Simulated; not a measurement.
**Single-point calculation of BSi2H3**

The run: single-point calculation of BSi2H3. Method and program: RKS r2SCAN-D4/def2-TZVPP.

The geometry comes from this level: PBE0-D4/def2-TZVP.

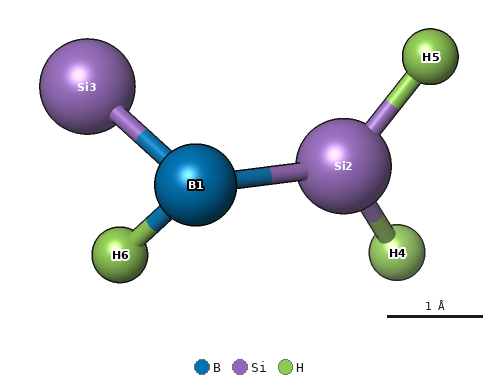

Fig. 1: The structure (ball-and-stick view, seen at a tilt; atoms are numbered from 1 in the order of the input).

**Input**
```yaml
crystal:
  periodic: [false, false, false]
  atoms:
    - {symbol: B, position_ang: [1.114091, 0.138542, 0.099174]}
    - {symbol: Si, position_ang: [-0.545890, 0.129871, -0.695545]}
    - {symbol: Si, position_ang: [0.640587, 0.332537, 1.858469]}
    - {symbol: H, position_ang: [-1.362346, -1.044502, -1.102472]}
    - {symbol: H, position_ang: [-1.257100, 1.382046, -1.053161]}
    - {symbol: H, position_ang: [1.268699, -0.963147, 0.724371]}
basis:
  gaussian: {orbitals: def2-TZVPP}
hamiltonian: {xc: r2scan, dispersion: d4}
```

Machine: 2 threads of Arm Neoverse N1, 23 GiB of memory available, shared host.

Run as:
```bash
dft run in.yaml --threads 2 --pin off --events-out ev --progress --plain --max-ram 4352MiB
```

**Log**
```
Functional definition: r2SCAN
  name "r2SCAN"
  cite "Furness, Kaplan, Ning, Perdew & Sun, J. Phys. Chem. Lett. 11, 8208 (2020) doi:10.1021/acs.jpclett.0c02405"
  cite "Furness, Kaplan, Ning, Perdew & Sun, J. Phys. Chem. Lett. 11, 9248 (2020) doi:10.1021/acs.jpclett.0c03077"
  parent r2scan
  parameter k0 = 0.174
  parameter k1 = 0.065
  parameter a1 = 4.9479
  exchange = r2scan_x(k0 = k0, k1 = k1, a1 = a1)
  correlation = r2scan_c
922 factors; their error is unknown
mean field evaluation 1: about -16467.8384 eV, gradient 4.9e1 eV
mean field evaluation 2: about -16440.4710 eV, gradient 8.6e1 eV
mean field evaluation 4: about -16475.2151 eV, gradient 9.7e0 eV
mean field evaluation 8: about -16475.5730 eV, gradient 1.7e-1 eV
mean field evaluation 16: about -16475.5389 eV, gradient 1.7e-4 eV
mean field -16475.53893071 eV, -605.4648881824 hartree, gradient 4.4e-5 eV, S^2 0.000000; 0 other end points of the search recorded, 0 dependent functions left out
reference -16475.53894226 eV, -605.4648886067 hartree; 18, 18 occupied and 139, 139 virtual orbitals, 922 factors
Total energy: -16475.56987378 eV, -605.4660253189 hartree
```

**Results in brief**

- outcome: converged
- total energy: −16475.5699 eV
- mean-field energy: −16475.5389 eV
- dispersion energy: −0.0309 eV
- SCF solution under orbital rotations: stable
- wall time: 5.5 s (CPU time 10 s)
- peak memory: 0.18 GiB
